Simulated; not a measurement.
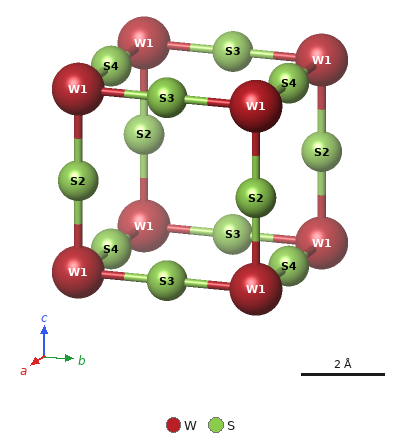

Figure 1. The structure as given in the input (ball-and-stick view of the cell of the calculation, seen slightly off an axis; atoms are numbered from 1 in the order of the input). Near neighbours in the crystal (not all of them lie inside the picture): W has 6 S at 2.29 Å; S has 2 W at 2.29 Å.

Single-point calculation of WS₃

System: WS₃ (Pm-3m, 4 atoms in the cell).
Method: DFT PBE+U, scalar-relativistic, plane waves, PAW, Ueff = 6.2 eV on W d, spin-polarised.

The structure was made by swapping elements on the sites of another compound; it need not be a known phase. It belongs to a series of runs on one base structure; here: O -> S on all its sites, cell and atoms relaxed. Figures and captions count atoms from 1; the log counts them from 0 in places.

**The program's output**
```
W: projections on atomic orbitals take those of the free atom [Kr 4d10 4f14] 5s2 5p6 5d4 6s2, of charge +0.00 (hamiltonian.pseudopotentials.projection_atoms); the dataset's partial waves leave at most 6.5e-5 of an orbital's norm unspanned inside its sphere
S: projections on atomic orbitals take those of the free atom [Ne] 3s2 3p4, of charge +0.00 (hamiltonian.pseudopotentials.projection_atoms); the dataset's partial waves leave at most 1.6e-7 of an orbital's norm unspanned inside its sphere
band count auto-derived: 22 (N_el = 32.0; filled up to band 16; 20 by the electrons, moments and atoms)
Engine: dft, aarch64-unknown-linux-gnu
Pseudopotentials: kind: paw
Pseudopotential: W, paw, valence charge 14, recommended cutoff 420 eV (normal), W.paw
Pseudopotential: S, paw, valence charge 6, recommended cutoff 420 eV (normal), S.paw
Functional definition: PBE
  parameter kappa = 0.804
  parameter beta = 0.06672455060314922
  exchange = pbe_x(kappa = kappa, mu = beta*pi^2/3)
  correlation = pbe_c(beta = beta)
Crystal: 4 atoms, lattice volume = 96.571 Å³
Basis set: ecut = 420 eV, 1863 PW (Γ), exchange–correlation on 64×64×64 points (8 copies of the dense FFT grid, shifted against one another)
Bands: 22, of which v1, the nominal top of the filled ones, is band 16 counted from 1 (15 counted from 0)
Symmetry: 48 space group operations
Space group: Pm-3m (ITA 221), of the structure as read, at distance tolerance 4.6e-5 Å
k-points: 10 of 64
Non-local potential: W, projectors of the file, l = 0: 3, l = 1: 2, l = 2: 2, l = 3: 1
Non-local potential: S, projectors of the file, l = 0: 2, l = 1: 2, l = 2: 2
PAW form: soft (Blöchl's): semilocal exchange-correlation on the pseudo side does not see the compensation charge
PAW one-centre angular grid: W, 590 points (default); XC on 64 Gauss nodes
PAW one-centre angular grid: S, 110 points (default); XC on 64 Gauss nodes
Initial density: superposition of atomic densities (chi_scale 0.1, normalization cell, long waves kept (reshape's long-wave potential 0.00 eV rms))
Initial wavefunctions: pseudopotential atomic-orbital guess
Functional: x = pbe(κ = 0.804, μ = 0.2195149727645171), c = pbe(β = 0.06672455060314922)
SCF iter   1: F=—  HF=-13083.990409 eV  |F-HF|=—  |Δ(HF+E_count)|=         —  Δρ=2.60e-2 (↑2.60e-2 ↓2.60e-2)  dr2=3.66e0  dr2_m=0.00e0  M=0.000 μB ∫|m|=0.000 μB  β_m=0.30  ethr=3.10e-3  ⟨swp⟩=6.3  Hψ=1168  notcnv=0
preconditioner: auto → Resta (q_TF=auto, 2.270 Å⁻¹)  ε∞=5.0  [insulator: Δε(μ)=0.704 eV  Ē_g=9.277 eV  σ=0.100 eV  W_gap=1.00  n_scr=18 (ndim 8)  ℏωp=18.5 eV  f_vac=0.097  D(μ)=0.00/eV (n_scr^D=0)  ε∞_Penn≈5.0]
spin=Collinear: Resta preconditioning applied to the charge; magnetization (m = ρ↑ − ρ↓) channel mixes plain (no charge-response kernel on spin).
SCF iter   2: F=—  HF=-13080.114937 eV  |F-HF|=—  |Δ(HF+E_count)|=    3.88e0  Δρ=3.55e-2 (↑3.55e-2 ↓3.47e-2)  dr2=1.75e0  dr2_m=8.86e-1  M=3.719 μB ∫|m|=3.721 μB  ethr=3.10e-3  ⟨swp⟩=2.9  Hψ=463  notcnv=0  defer=10
Mixer restart at iter 2: flushing history
SCF iter   3: F=—  HF=-13082.534326 eV  |F-HF|=—  |Δ(HF+E_count)|=         —  Δρ=3.16e-2 (↑3.16e-2 ↓2.95e-2)  dr2=6.06e-1  dr2_m=6.75e-1  M=0.373 μB ∫|m|=0.533 μB  β_m=0.30  ethr=3.10e-3  ⟨swp⟩=3.8  Hψ=929  notcnv=0  defer=22
SCF iter   4: F=—  HF=-13082.819579 eV  |F-HF|=—  |Δ(HF+E_count)|=   2.85e-1  Δρ=2.28e-2 (↑2.28e-2 ↓2.24e-2)  dr2=2.41e-1  dr2_m=3.92e-1  M=0.186 μB ∫|m|=0.375 μB  β_m=0.65  ethr=1.89e-3  ⟨swp⟩=2.0  Hψ=651  notcnv=0  defer=23
SCF iter   5: F=—  HF=-13083.277453 eV  |F-HF|=—  |Δ(HF+E_count)|=   4.58e-1  Δρ=6.67e-3 (↑6.39e-3 ↓6.67e-3)  dr2=4.08e-2  dr2_m=3.28e-2  M=0.000 μB ∫|m|=0.168 μB  β_m=0.76  ethr=7.54e-4  ⟨swp⟩=2.4  Hψ=773  notcnv=0  defer=24
SCF iter   6: F=—  HF=-13083.306124 eV  |F-HF|=—  |Δ(HF+E_count)|=   2.87e-2  Δρ=1.06e-3 (↑1.05e-3 ↓1.06e-3)  dr2=6.19e-3  dr2_m=3.32e-4  M=0.000 μB ∫|m|=0.111 μB  β_m=0.88  ethr=1.28e-4  ⟨swp⟩=2.1  Hψ=767  notcnv=0  defer=26
SCF iter   7: F=—  HF=-13083.308646 eV  |F-HF|=—  |Δ(HF+E_count)|=   2.52e-3  Δρ=3.69e-4 (↑3.62e-4 ↓3.69e-4)  dr2=7.50e-4  dr2_m=6.73e-5  M=0.000 μB ∫|m|=0.093 μB  β_m=0.94  ethr=1.93e-5  ⟨swp⟩=2.5  Hψ=734  notcnv=0  defer=26
Mixer restart at iter 7: flushing history
SCF iter   8: F=—  HF=-13083.309695 eV  |F-HF|=—  |Δ(HF+E_count)|=         —  Δρ=6.75e-5 (↑6.75e-5 ↓6.75e-5)  dr2=2.83e-5  dr2_m=0.00e0  M=0.000 μB ∫|m|=0.000 μB  β_m=0.94  ethr=2.34e-6  ⟨swp⟩=5.9  Hψ=752  notcnv=0  defer=8
SCF iter   9: F=—  HF=-13083.309758 eV  |F-HF|=—  |Δ(HF+E_count)|=   6.27e-5  Δρ=3.39e-5 (↑3.39e-5 ↓3.39e-5)  dr2=9.63e-6  dr2_m=0.00e0  M=0.000 μB ∫|m|=0.000 μB  β_m=0.97  ethr=8.84e-8  ⟨swp⟩=2.4  Hψ=399  notcnv=0  defer=10
SCF iter  10: F=—  HF=-13083.309769 eV  |F-HF|=—  |Δ(HF+E_count)|=   1.07e-5  Δρ=2.39e-5 (↑2.39e-5 ↓2.39e-5)  dr2=4.85e-6  dr2_m=0.00e0  M=0.000 μB ∫|m|=0.000 μB  β_m=0.92  ethr=3.01e-8  ⟨swp⟩=2.4  Hψ=339  notcnv=0  defer=10
SCF iter  11: F=-13083.309770 eV  HF=-13083.309770 eV  |F-HF|=3.60e-8  |Δ(HF+E_count)|=   1.50e-6  Δρ=2.44e-6 (↑2.44e-6 ↓2.44e-6)  dr2=4.48e-8  dr2_m=0.00e0  M=0.000 μB ∫|m|=0.000 μB  ethr=3.13e-10  ⟨swp⟩=8.4  Hψ=1125  notcnv=0
SCF 1 converged in 11 iterations: F = -13083.309770 eV  dr2 = 4.48e-8
  greatest PAW one-centre occupation: 1.000 electrons in one spin orbital (limit 2), on the W atom at site 0 (counted from 0), in its partial waves of l = 0
```

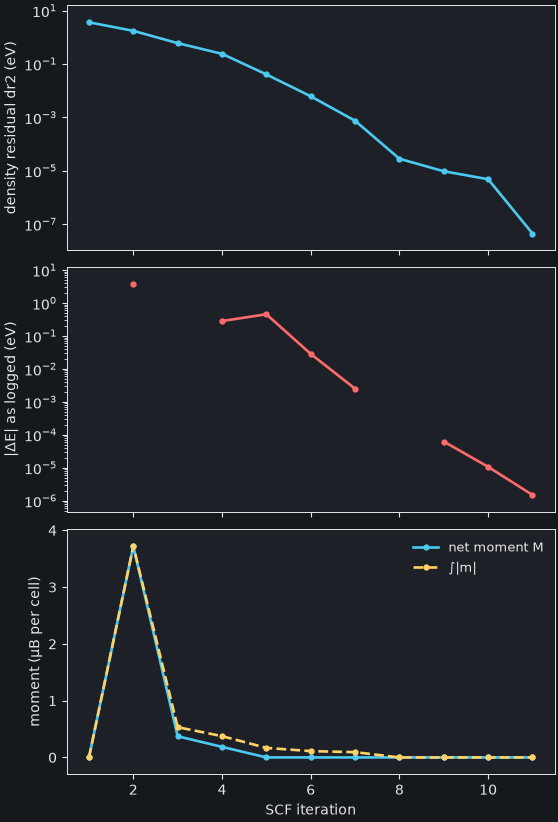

Figure 2. Convergence of the self-consistent field: density residual dr2, size of the energy change and magnetic moment against the SCF iteration. The residual falls at every step. The net moment starts and ends at 0.0 μB per cell, with excursions between 0.0 and 3.7 on the way, and ∫|m| falls to zero.

```
SCF converged after 11 iterations
Magnetization: 0.0000 μB (16.0000 up, 16.0000 down)
Absolute magnetization: 0.0000 μB (∫|ρ↑−ρ↓|)
Spin contamination: 0.0000 ħ² per cell (⟨S²⟩ above its minimum at these occupations)
Per-site moments (μB) at R_I (Å): [(0.0, 0.946257029025), (0.0, 0.946257029025), (0.0, 0.946257029025), (0.0, 0.946257029025)]
Free energy (F): -13083.309770 eV
Harris-Foulkes:  -13083.309770 eV  (|F-HF|=3.60e-8)
Internal energy: -13083.309770 eV  (E = F + TS)
E sigma→0 (E₀):  -13083.309770 eV
Fermi energy:    6.084749 eV
--- Per-component energies (eV) ---
  E_band       = -330.859721
  E_kinetic    = 773.489535
  E_local      = -2253.043079  (includes V_loc(G=0)·N_el)
  E_nonlocal   = 84.802228
  E_hartree    = 851.595139
  E_xc         = -557.848592
  E_vxc        = -500.354072  (∫ρ·V_xc dr)
  E_hubbard    = 7.712280  (on-site DFT+U / exact-exchange correction)
  E_vhub       = 0.494189  (the Hubbard potential's part of the band-sum identity)
  E_paw        = -10363.101067  (= ΣΔE_a)
  E_vpaw       = -139.433058  (= ΣTr[D̂ρ^β])
  E_aug_tail   = -0.000053  (compensation charges beyond the density's cutoff)
  E_ewald      = -1626.916161
  E_smearing   = -0.000000  (= −TS)
  E_closure    = 0.000000  (closes the sum)
  Σ components = -13083.309770   (vs F -13083.309770, Δ=0.00e0)
--- Forces (eV/Å), atoms counted from 1 ---
  atom   1  W     -0.00000000    -0.00000000    -0.00000000
  atom   2  S      0.00000000     0.00000000     0.00000000
  atom   3  S      0.00000000     0.00000000     0.00000000
  atom   4  S     -0.00000000    -0.00000000    -0.00000000
  max |Σ_I F_I| component: 3.91e-30 eV/Å
--- Stress (GPa, compression-positive) ---
        7.076278       0.000000       0.000000
       -0.000000       7.076278       0.000000
        0.000000       0.000000       7.076278
  P = ⅓ Tr σ = 7.0763 GPa (70.763 kbar)
--- Band table (eV; the first three rows and the last of 20) ---
  k-point 0 ↑: bands = ["-69.1704", "-33.4366", "-33.4366", "-33.4366", "-8.2727", "-6.4997", "-6.4997", "1.8551", "1.8551", "1.8551", "4.2428", "4.2428", "4.2428", "4.8735", "4.8735", "4.8735", "5.5560", "5.5560", "5.5560", "7.4367", "7.4367", "9.7550"]
  k-point 1 ↑: bands = ["-69.1703", "-33.4411", "-33.4365", "-33.4365", "-8.0220", "-6.4858", "-6.4088", "0.7448", "1.9359", "1.9359", "3.0907", "3.0907", "4.1369", "4.2632", "4.6288", "5.2967", "5.2967", "6.8071", "6.8071", "7.4635", "8.8144", "11.1752"]
  k-point 2 ↑: bands = ["-69.1701", "-33.4456", "-33.4364", "-33.4364", "-7.7538", "-6.4717", "-6.2800", "-0.3226", "2.1780", "2.1780", "2.3737", "2.3737", "3.5514", "4.2837", "4.4082", "5.3317", "5.3317", "7.4849", "8.0210", "8.0210", "9.0912", "13.1828"]
  k-point 9 ↓: bands = ["-69.1701", "-33.4452", "-33.4452", "-33.4452", "-6.1471", "-6.1471", "-6.1471", "-1.5612", "0.1582", "0.1582", "0.7603", "0.7603", "0.7603", "6.4868", "6.4868", "6.4868", "8.3479", "8.3479", "8.3479", "10.5758", "13.1664", "13.1664"]
Occupation matrices written to [file]
--- Löwdin populations: 4 sites ---
  site symbol       q [e]    m [muB]
     0      W     13.3996     0.0000
     1      S      6.1344     0.0000
     2      S      6.1344     0.0000
     3      S      6.1344     0.0000
  spilling = 0.006160 (of n_electrons = 32.000000)
```

**File populations.tsv**
```
# site	symbol	l	j	q_up	q_dn
# orbitals = lowdin
# n_electrons = 32.000000
# spilling = 0.006160
# projection_atom_W: [Kr 4d10 4f14] 5s2 5p6 5d4 6s2
# projection_atom_S: [Ne] 3s2 3p4
0	W	0_5S	-	0.984806	0.984806
0	W	0_6S	-	0.297299	0.297299
0	W	1_5P	-	2.993611	2.993611
0	W	2_5D	-	2.424078	2.424078
1	S	0_3S	-	0.864950	0.864950
1	S	1_3P	-	2.202264	2.202264
2	S	0_3S	-	0.864950	0.864950
2	S	1_3P	-	2.202264	2.202264
3	S	0_3S	-	0.864950	0.864950
3	S	1_3P	-	2.202264	2.202264
```

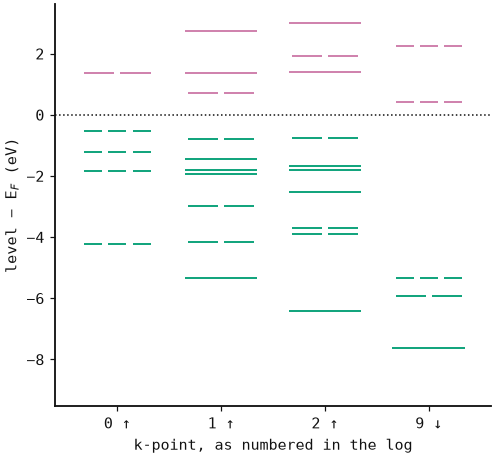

Figure 3. Kohn–Sham levels near the Fermi level (dotted) at the few k-points that the log prints; levels within 0.02 eV of each other stand side by side. The system is metallic on the full mesh.

This output came from the following input.

**Input file**
```yaml
crystal:
  lattice:
    - [4.587912868, 0.0, 0.0]
    - [0.0, 4.587912868, 0.0]
    - [0.0, 0.0, 4.587912868]
  atoms:
    - { symbol: W, position: [0.0, 0.0, 0.0] }
    - { symbol: S, position: [0.0, 0.0, 0.5] }
    - { symbol: S, position: [0.0, 0.5, 0.0] }
    - { symbol: S, position: [0.5, 0.0, 0.0] }
basis:
  ecutwfc: 420
kpoints:
  mp_grid: { grid: [4, 4, 4] }
hamiltonian:
  xc: pbe
  hubbard: { sites: [{ species: W, l: d, u_eff: 6.2 }] }
scf:
  occupations: { method: gaussian, width: 0.1 }
  lower_state_search: "off"
output:
  forces: true
  stress: true
  eigenvalues: true
  populations: true
magnetization:
  spin_polarized: true
```

Launch command:
```bash
dft run input.yaml --threads 1 --pin off --max-ram 2560MiB --backend cpu --events-out ev --progress --plain --runs-dir out
```

**Results in brief**

```csv
quantity,value
outcome,converged
space group (tolerance 0.01 Å),Pm-3m (221)
electrons treated,32
free energy,−13083.3098 eV
Fermi energy,6.085 eV
gap on the k-point mesh,none (metallic)
net moment of the cell,0.00 μB
integrated absolute moment,0.00 μB
pressure,7.08 GPa
largest force (length of the vector),under 0.001 eV/Å
hardware,"1 thread of Arm Neoverse V2, 24 GiB of memory available, shared host"
wall time,3.4 s
peak memory,0.35 GiB
```

**Remarks**

The electronic state found may not be the lowest one. The program warns: spin is on but no starting moments are given; the state was not tested for a lower one. Spin–orbit coupling is left out, which matters for W. The cell is under a pressure of 7.1 GPa at this level, so it is not at its equilibrium volume.
